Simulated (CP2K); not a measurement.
System: TeAs, space group Fm-3m (No. 225).

Starting cell:
```xyz
2
Lattice="4.1969 0.0000 0.0000 2.0985 3.6346 0.0000 2.0985 1.2115 3.4268" Properties=species:S:1:pos:R:3 pbc="T T T"
Te    4.1969    2.4231    1.7134
As    0.0000    0.0000    0.0000
```

Calculation (CP2K 2026.2): DFT in Gaussian orbitals with a plane-wave density, no spin polarisation; energies at scaled volumes of the given cell, shape and fractions fixed, counted from the fit's minimum, third-order Birch-Murnaghan fit. Level: PBEsol.

k mesh 8×8×8; occupations Fermi–Dirac; smearing width 0.0259 eV; potentials GTH PBE with UZH TZVP basis; density cutoff 6123 eV; program settings ngrids 4, basis sets Te TZVP-MOLOPT-PBE-GTH-q6, basis sets As TZVP-MOLOPT-PBE-GTH-q5, cutoff ry 450 Ry, rel cutoff ry 60 Ry.

What does the calculation give for the energy against volume? The volume takes the values 24.57, 25.09, 25.61, 26.14, 26.66, 27.18, 27.70 Å³/atom.

A third-order Birch–Murnaghan fit gives V0 = 25.82 Å³/atom, B0 = 69.4 GPa and B′ = 4.3. The energy is 14.42 meV/atom at volume 24.57 Å³/atom and 26.25 meV/atom at 27.70 Å³/atom; the lowest computed point is at volume 25.61 Å³/atom (0.37 meV/atom).

| volume (Å³/atom) | energy (meV/atom) |
| --- | --- |
| 24.57 | 14.42 |
| 25.09 | 4.73 |
| 25.61 | 0.37 |
| 26.14 | 0.81 |
| 26.66 | 5.55 |
| 27.18 | 14.16 |
| 27.70 | 26.25 |

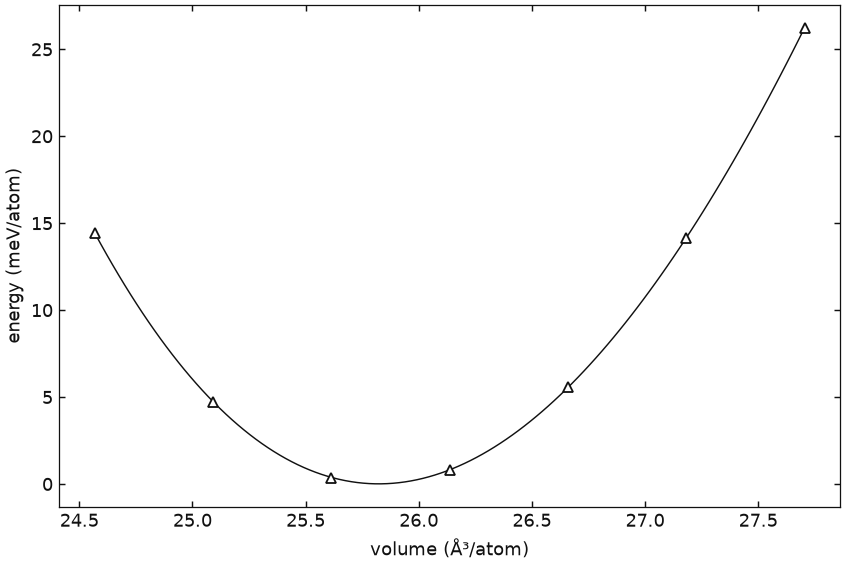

Timing: the PBEsol equation of state behind this (2 atoms in its input) took 1.8 min of wall time on one thread of Intel Xeon Platinum 8488C (Sapphire Rapids). The host was shared with other jobs, which can slow a run.
